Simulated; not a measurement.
# CF (quartet): wB97M-V, B2PLYP over vertical spin and charge gaps, def2-QZVPP

How well do these functionals follow the top wave-function level for CF (quartet) over vertical spin and charge gaps?

Method: def2-QZVPP, all electrons in the functionals, frozen cores in the correlation of double hybrids and RPA; program: unnamed code, Gaussian basis.

To be run: wB97M-V, B2PLYP, at charge 0, quartet; charge 0, doublet; charge 0, sextet; charge 1, triplet; charge 1, quintet.

## Step 1: What is computed

The geometry is a PBE0/def2-TZVP stationary point (not a proven minimum).

2 atoms, charge 0, spin multiplicity 4.

Atoms are counted from 1 here; the program's logs count them from 0.

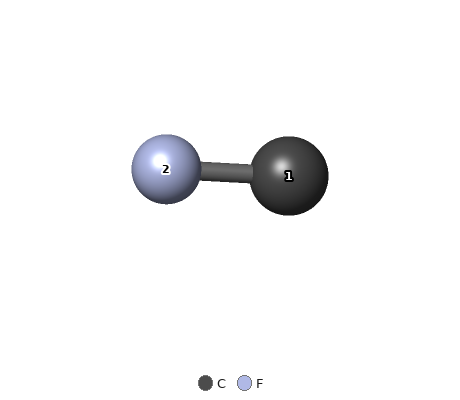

The geometry (carbon dark grey, fluorine light blue); atoms are numbered from 1 in the order of the file.

As a file:

```
atom   x (Å)   y (Å)   z (Å)
  C1  0.0000  0.0000  0.0000
  F2  0.0000  0.0000  1.3159
```

No dispersion term is added; wB97M-V holds VV10 nonlocal correlation.

The geometry shown and the zero of energy belong to the point charge 0, quartet. The yardstick, UCCSD(T), and other wave-function levels (R restricted, U unrestricted, valence and pair active spaces) come from earlier runs.

## Step 2: wB97M-V, charge 0, quartet

in.yaml

```yaml
crystal:
  periodic: [false, false, false]
  atoms:
    - {symbol: C, position_ang: [0.000000, 0.000000, 0.000000]}
    - {symbol: F, position_ang: [0.000000, 0.000000, 1.315900]}
basis:
  gaussian: {orbitals: "def2-QZVPP.json"}
magnetization: {spin_polarized: true, initial_magnetization: 3}
hamiltonian: {xc: {name: wB97M-V}}
output: {orbitals: {seedname: orbitals}}
```

Command:

```bash
dft run in.yaml --threads 2 --pin off --events-out ev --progress --plain --max-ram 24576MiB --backend cuda --devices 0, --max-vram 18GiB
```

Log:

```text
Functional definition: wB97M-V
  name "wB97M-V"
  cite "Mardirossian & Head-Gordon, J. Chem. Phys. 144, 214110 (2016) doi:10.1063/1.4952647"
  cite "Becke, J. Chem. Phys. 107, 8554 (1997) doi:10.1063/1.475007"
  cite "Vydrov & Van Voorhis, J. Chem. Phys. 133, 244103 (2010) doi:10.1063/1.3521275"
  # Of w^i u^j: cxij and so on, Table III.
  parameter omega = 0.3/bohr
  parameter cx = 0.15
  parameter cx01 = 1.007
  parameter cx10 = 0.259
  parameter css00 = 0.443
  parameter css04 = -1.437
  parameter css10 = -4.535
  parameter css20 = -3.390
  parameter css43 = 4.278
  parameter cos00 = 1.000
  parameter cos10 = 1.358
  parameter cos20 = 2.924
  parameter cos21 = -8.812
  parameter cos60 = -1.390
  parameter cos61 = 9.142
  parameter b = 6.0
  parameter c = 0.01
  gx(w, u) = 1 - cx + cx01*u + cx10*w
  gss(w, u) = css00 + css04*u^4 + css10*w + css20*w^2 + css43*w^4*u^3
  gos(w, u) = cos00 + cos10*w + (cos20 + cos21*u)*w^2 + (cos60 + cos61*u)*w^6
  exchange = spin_sum(e_x_unif_sr(omega)*gx(b97_w, b97_u_x)) + cx*exact_x_sr(omega) + exact_x_lr(omega)
  correlation = spin_sum(e_c_pw_mod_same_spin*gss(b97_w, b97_u_same))
      + integral(e_c_pw_mod_opposite_spin*gos(b97_w_opposite, b97_u_opposite)) + vv10(b, c)
354 factors; their error is unknown
66 factors; integrals over basis functions are off by at most 1.2e-4 eV
mean field evaluation 1: about -3745.2639 eV, gradient 8.6e0 eV
mean field evaluation 2: about -3746.0077 eV, gradient 5.5e0 eV
mean field evaluation 4: about -3746.2661 eV, gradient 1.3e0 eV
mean field evaluation 8: about -3746.2955 eV, gradient 2.3e-2 eV
mean field -3746.29552012 eV, -137.6738210340 hartree, gradient 8.8e-5 eV, S^2 3.752465; 0 other end points of the search recorded, 0 dependent functions left out
reference -3746.29555098 eV, -137.6738221681 hartree; 9, 6 occupied and 105, 108 virtual orbitals, 354 factors
Total energy: -3746.29555098 eV, -137.6738221681 hartree
```

Run time: 4.2 s. Hardware: 1 × H100 (card shared with other runs) with 2 threads of AMD EPYC 7R13, shared host; peak host memory 0.8 GiB.

From the report: ⟨S²⟩ of the determinant 3.752 (pure quartet: 3.75).

## Step 3: wB97M-V, charge 0, doublet

Changes to in.yaml since step 2:

```diff
@@ -7,3 +7,3 @@
   gaussian: {orbitals: "def2-QZVPP.json"}
-magnetization: {spin_polarized: true, initial_magnetization: 3}
+magnetization: {spin_polarized: true, initial_magnetization: 1}
 hamiltonian: {xc: {name: wB97M-V}}
```

Same command.

Log:

```text
Functional definition: wB97M-V
  name "wB97M-V"
  cite "Mardirossian & Head-Gordon, J. Chem. Phys. 144, 214110 (2016) doi:10.1063/1.4952647"
  cite "Becke, J. Chem. Phys. 107, 8554 (1997) doi:10.1063/1.475007"
  cite "Vydrov & Van Voorhis, J. Chem. Phys. 133, 244103 (2010) doi:10.1063/1.3521275"
  # Of w^i u^j: cxij and so on, Table III.
  parameter omega = 0.3/bohr
  parameter cx = 0.15
  parameter cx01 = 1.007
  parameter cx10 = 0.259
  parameter css00 = 0.443
  parameter css04 = -1.437
  parameter css10 = -4.535
  parameter css20 = -3.390
  parameter css43 = 4.278
  parameter cos00 = 1.000
  parameter cos10 = 1.358
  parameter cos20 = 2.924
  parameter cos21 = -8.812
  parameter cos60 = -1.390
  parameter cos61 = 9.142
  parameter b = 6.0
  parameter c = 0.01
  gx(w, u) = 1 - cx + cx01*u + cx10*w
  gss(w, u) = css00 + css04*u^4 + css10*w + css20*w^2 + css43*w^4*u^3
  gos(w, u) = cos00 + cos10*w + (cos20 + cos21*u)*w^2 + (cos60 + cos61*u)*w^6
  exchange = spin_sum(e_x_unif_sr(omega)*gx(b97_w, b97_u_x)) + cx*exact_x_sr(omega) + exact_x_lr(omega)
  correlation = spin_sum(e_c_pw_mod_same_spin*gss(b97_w, b97_u_same))
      + integral(e_c_pw_mod_opposite_spin*gos(b97_w_opposite, b97_u_opposite)) + vv10(b, c)
354 factors; their error is unknown
66 factors; integrals over basis functions are off by at most 1.2e-4 eV
mean field evaluation 1: about -3749.5663 eV, gradient 1.2e1 eV
mean field evaluation 2: about -3749.5812 eV, gradient 1.4e1 eV
mean field evaluation 4: about -3750.0403 eV, gradient 4.1e-1 eV
mean field evaluation 8: about -3750.0422 eV, gradient 1.8e-1 eV
mean field evaluation 16: about -3750.0423 eV, gradient 7.0e-5 eV
mean field -3750.04228347 eV, -137.8115120474 hartree, gradient 7.0e-5 eV, S^2 0.752281; 0 other end points of the search recorded, 0 dependent functions left out
reference -3750.04231365 eV, -137.8115131566 hartree; 8, 7 occupied and 106, 107 virtual orbitals, 354 factors
Total energy: -3750.04231365 eV, -137.8115131566 hartree
```

Run time: 3.4 s. Hardware: 1 × H100 (card shared with other runs) with 2 threads of AMD EPYC 7R13, shared host; peak host memory 0.8 GiB.

From the report: ⟨S²⟩ of the determinant 0.752 (pure doublet: 0.75).

From charge 0, quartet: -86.4 kcal/mol.

## Step 4: wB97M-V, charge 0, sextet

Changes to in.yaml since step 3:

```diff
@@ -7,3 +7,3 @@
   gaussian: {orbitals: "def2-QZVPP.json"}
-magnetization: {spin_polarized: true, initial_magnetization: 1}
+magnetization: {spin_polarized: true, initial_magnetization: 5}
 hamiltonian: {xc: {name: wB97M-V}}
```

The command is unchanged.

Log:

```text
Functional definition: wB97M-V
  name "wB97M-V"
  cite "Mardirossian & Head-Gordon, J. Chem. Phys. 144, 214110 (2016) doi:10.1063/1.4952647"
  cite "Becke, J. Chem. Phys. 107, 8554 (1997) doi:10.1063/1.475007"
  cite "Vydrov & Van Voorhis, J. Chem. Phys. 133, 244103 (2010) doi:10.1063/1.3521275"
  # Of w^i u^j: cxij and so on, Table III.
  parameter omega = 0.3/bohr
  parameter cx = 0.15
  parameter cx01 = 1.007
  parameter cx10 = 0.259
  parameter css00 = 0.443
  parameter css04 = -1.437
  parameter css10 = -4.535
  parameter css20 = -3.390
  parameter css43 = 4.278
  parameter cos00 = 1.000
  parameter cos10 = 1.358
  parameter cos20 = 2.924
  parameter cos21 = -8.812
  parameter cos60 = -1.390
  parameter cos61 = 9.142
  parameter b = 6.0
  parameter c = 0.01
  gx(w, u) = 1 - cx + cx01*u + cx10*w
  gss(w, u) = css00 + css04*u^4 + css10*w + css20*w^2 + css43*w^4*u^3
  gos(w, u) = cos00 + cos10*w + (cos20 + cos21*u)*w^2 + (cos60 + cos61*u)*w^6
  exchange = spin_sum(e_x_unif_sr(omega)*gx(b97_w, b97_u_x)) + cx*exact_x_sr(omega) + exact_x_lr(omega)
  correlation = spin_sum(e_c_pw_mod_same_spin*gss(b97_w, b97_u_same))
      + integral(e_c_pw_mod_opposite_spin*gos(b97_w_opposite, b97_u_opposite)) + vv10(b, c)
354 factors; their error is unknown
66 factors; integrals over basis functions are off by at most 1.2e-4 eV
mean field evaluation 1: about -3728.2543 eV, gradient 2.9e1 eV
mean field evaluation 2: about -3731.0290 eV, gradient 2.8e1 eV
mean field evaluation 4: about -3733.1149 eV, gradient 1.2e0 eV
mean field evaluation 8: about -3733.1462 eV, gradient 7.6e-2 eV
mean field evaluation 16: about -3733.1461 eV, gradient 2.9e-4 eV
mean field -3733.14609806 eV, -137.1905886864 hartree, gradient 8.6e-5 eV, S^2 8.752143; 0 other end points of the search recorded, 0 dependent functions left out
reference -3733.14612632 eV, -137.1905897250 hartree; 10, 5 occupied and 104, 109 virtual orbitals, 354 factors
Total energy: -3733.14612632 eV, -137.1905897250 hartree
```

It took 2.7 s on 1 × H100 (card shared with other runs) with 2 threads of AMD EPYC 7R13, shared host; peak host memory 0.81 GiB.

From the report: ⟨S²⟩ of the determinant 8.752 (pure sextet: 8.75).

From charge 0, quartet: +303.2 kcal/mol.

## Step 5: wB97M-V, charge 1, triplet

Changes to in.yaml since step 4:

```diff
@@ -7,3 +7,4 @@
   gaussian: {orbitals: "def2-QZVPP.json"}
-magnetization: {spin_polarized: true, initial_magnetization: 5}
+total_charge: 1
+magnetization: {spin_polarized: true, initial_magnetization: 2}
 hamiltonian: {xc: {name: wB97M-V}}
```

Same command.

Log:

```text
Functional definition: wB97M-V
  name "wB97M-V"
  cite "Mardirossian & Head-Gordon, J. Chem. Phys. 144, 214110 (2016) doi:10.1063/1.4952647"
  cite "Becke, J. Chem. Phys. 107, 8554 (1997) doi:10.1063/1.475007"
  cite "Vydrov & Van Voorhis, J. Chem. Phys. 133, 244103 (2010) doi:10.1063/1.3521275"
  # Of w^i u^j: cxij and so on, Table III.
  parameter omega = 0.3/bohr
  parameter cx = 0.15
  parameter cx01 = 1.007
  parameter cx10 = 0.259
  parameter css00 = 0.443
  parameter css04 = -1.437
  parameter css10 = -4.535
  parameter css20 = -3.390
  parameter css43 = 4.278
  parameter cos00 = 1.000
  parameter cos10 = 1.358
  parameter cos20 = 2.924
  parameter cos21 = -8.812
  parameter cos60 = -1.390
  parameter cos61 = 9.142
  parameter b = 6.0
  parameter c = 0.01
  gx(w, u) = 1 - cx + cx01*u + cx10*w
  gss(w, u) = css00 + css04*u^4 + css10*w + css20*w^2 + css43*w^4*u^3
  gos(w, u) = cos00 + cos10*w + (cos20 + cos21*u)*w^2 + (cos60 + cos61*u)*w^6
  exchange = spin_sum(e_x_unif_sr(omega)*gx(b97_w, b97_u_x)) + cx*exact_x_sr(omega) + exact_x_lr(omega)
  correlation = spin_sum(e_c_pw_mod_same_spin*gss(b97_w, b97_u_same))
      + integral(e_c_pw_mod_opposite_spin*gos(b97_w_opposite, b97_u_opposite)) + vv10(b, c)
354 factors; their error is unknown
66 factors; integrals over basis functions are off by at most 1.2e-4 eV
mean field evaluation 1: about -3726.8587 eV, gradient 5.6e1 eV
mean field evaluation 2: about -3696.6505 eV, gradient 1.1e2 eV
mean field evaluation 4: about -3735.7802 eV, gradient 1.5e0 eV
mean field evaluation 8: about -3735.8044 eV, gradient 1.8e-1 eV
mean field evaluation 16: about -3735.8047 eV, gradient 7.6e-5 eV
mean field -3735.80469350 eV, -137.2882902668 hartree, gradient 7.6e-5 eV, S^2 2.007250; 0 other end points of the search recorded, 0 dependent functions left out
reference -3735.80472016 eV, -137.2882912466 hartree; 8, 6 occupied and 106, 108 virtual orbitals, 354 factors
Total energy: -3735.80472016 eV, -137.2882912466 hartree
```

Wall time 5.5 s (1 × H100 (card shared with other runs) with 2 threads of AMD EPYC 7R13, shared host); peak host memory 0.8 GiB.

From the report: ⟨S²⟩ of the determinant 2.007 (pure triplet: 2.00).

From charge 0, quartet: +241.9 kcal/mol.

## Step 6: wB97M-V, charge 1, quintet

Changes to in.yaml since step 5:

```diff
@@ -8,3 +8,3 @@
 total_charge: 1
-magnetization: {spin_polarized: true, initial_magnetization: 2}
+magnetization: {spin_polarized: true, initial_magnetization: 4}
 hamiltonian: {xc: {name: wB97M-V}}
```

Same command.

Log:

```text
Functional definition: wB97M-V
  name "wB97M-V"
  cite "Mardirossian & Head-Gordon, J. Chem. Phys. 144, 214110 (2016) doi:10.1063/1.4952647"
  cite "Becke, J. Chem. Phys. 107, 8554 (1997) doi:10.1063/1.475007"
  cite "Vydrov & Van Voorhis, J. Chem. Phys. 133, 244103 (2010) doi:10.1063/1.3521275"
  # Of w^i u^j: cxij and so on, Table III.
  parameter omega = 0.3/bohr
  parameter cx = 0.15
  parameter cx01 = 1.007
  parameter cx10 = 0.259
  parameter css00 = 0.443
  parameter css04 = -1.437
  parameter css10 = -4.535
  parameter css20 = -3.390
  parameter css43 = 4.278
  parameter cos00 = 1.000
  parameter cos10 = 1.358
  parameter cos20 = 2.924
  parameter cos21 = -8.812
  parameter cos60 = -1.390
  parameter cos61 = 9.142
  parameter b = 6.0
  parameter c = 0.01
  gx(w, u) = 1 - cx + cx01*u + cx10*w
  gss(w, u) = css00 + css04*u^4 + css10*w + css20*w^2 + css43*w^4*u^3
  gos(w, u) = cos00 + cos10*w + (cos20 + cos21*u)*w^2 + (cos60 + cos61*u)*w^6
  exchange = spin_sum(e_x_unif_sr(omega)*gx(b97_w, b97_u_x)) + cx*exact_x_sr(omega) + exact_x_lr(omega)
  correlation = spin_sum(e_c_pw_mod_same_spin*gss(b97_w, b97_u_same))
      + integral(e_c_pw_mod_opposite_spin*gos(b97_w_opposite, b97_u_opposite)) + vv10(b, c)
354 factors; their error is unknown
66 factors; integrals over basis functions are off by at most 1.2e-4 eV
mean field evaluation 1: about -3727.8150 eV, gradient 2.1e1 eV
mean field evaluation 2: about -3728.7106 eV, gradient 1.2e1 eV
mean field evaluation 4: about -3729.1010 eV, gradient 7.3e-1 eV
mean field evaluation 8: about -3729.1087 eV, gradient 1.9e-2 eV
mean field -3729.10871040 eV, -137.0422174267 hartree, gradient 7.9e-5 eV, S^2 6.002101; 0 other end points of the search recorded, 0 dependent functions left out
reference -3729.10874177 eV, -137.0422185793 hartree; 9, 5 occupied and 105, 109 virtual orbitals, 354 factors
Total energy: -3729.10874177 eV, -137.0422185793 hartree
```

It took 2.9 s on 1 × H100 (card shared with other runs) with 2 threads of AMD EPYC 7R13, shared host; peak host memory 0.8 GiB.

From the report: ⟨S²⟩ of the determinant 6.002 (pure quintet: 6.00).

From charge 0, quartet: +396.3 kcal/mol.

(Part 1 of 2 ends here.)
